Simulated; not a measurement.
# How AlP expands on heating

AlP (space group F4̄3m, No. 216), a = 5.453 Å. Computed with PBE+D3(BJ) phonons from the program in the quasi-harmonic approximation.

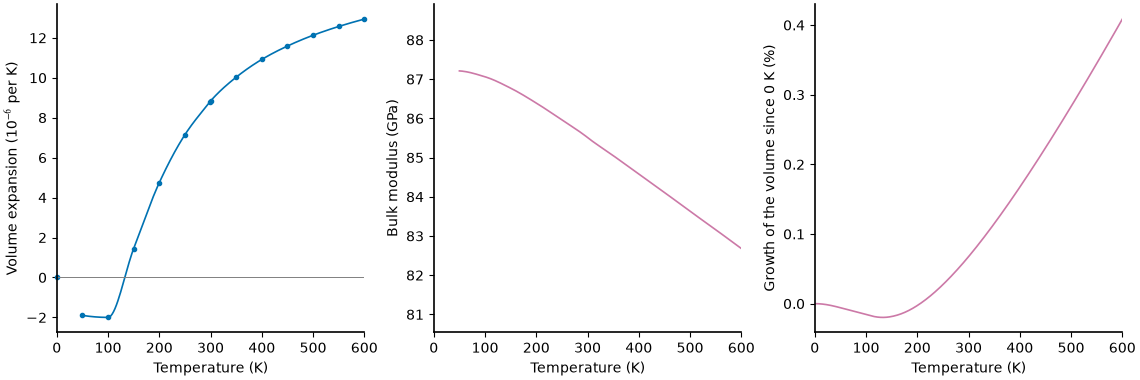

At 300 K the volume grows by 8.8 × 10⁻⁶ per kelvin, which is 2.9 × 10⁻⁶ for a length. Below about 130 K the coefficient is negative: there the crystal contracts as it warms. The bulk modulus falls from 87 GPa near 0 K to 83 GPa at 600 K. From 0 to 600 K the volume grows by 0.41 % in all. The quasi-harmonic approximation behind this lets the phonons depend on the volume and on nothing else, which fails near melting.

Cost of the run (DFPT phonons and thermal expansion, PBE+D3(BJ), AlP, 2 atoms, k-mesh 8×8×8, cutoff 487.2 eV, q-mesh 4×4×4): 1.7 min of wall time on 4 threads of Intel Xeon 6975P-C (Granite Rapids), shared host.
